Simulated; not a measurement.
# Which axis? Three views of Cs₃P₇

Cs₃P₇ (space group P4₁, No. 76), a = 9.173 Å and c = 16.829 Å. This is the relaxed structure, by r²SCAN.

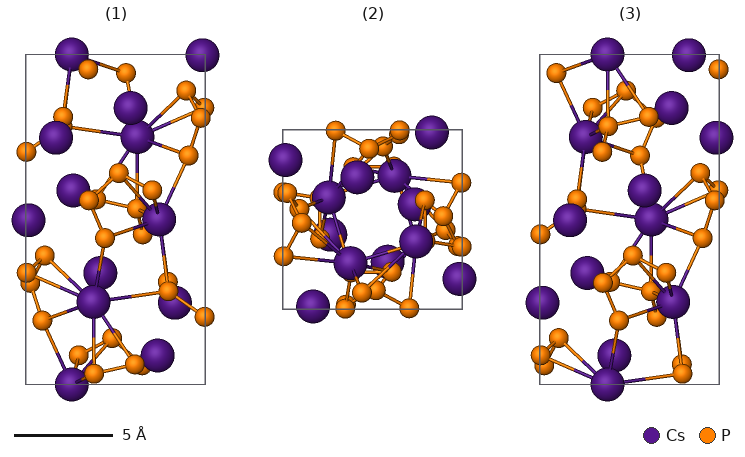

**Which panel looks down c?** Panel (2). Down c the outline of a tetragonal cell is a square, 9.17 Å on a side. The other two show rectangles of 9.17 by 16.83 Å.

The run says nothing on whether this crystal structure is the stable one.

Run time: 11 min on 4 threads of Arm Neoverse V1, shared host (cell relaxation, r2SCAN, Cs3P7, 40 atoms, k-mesh 3×3×2, cutoff 500 eV).
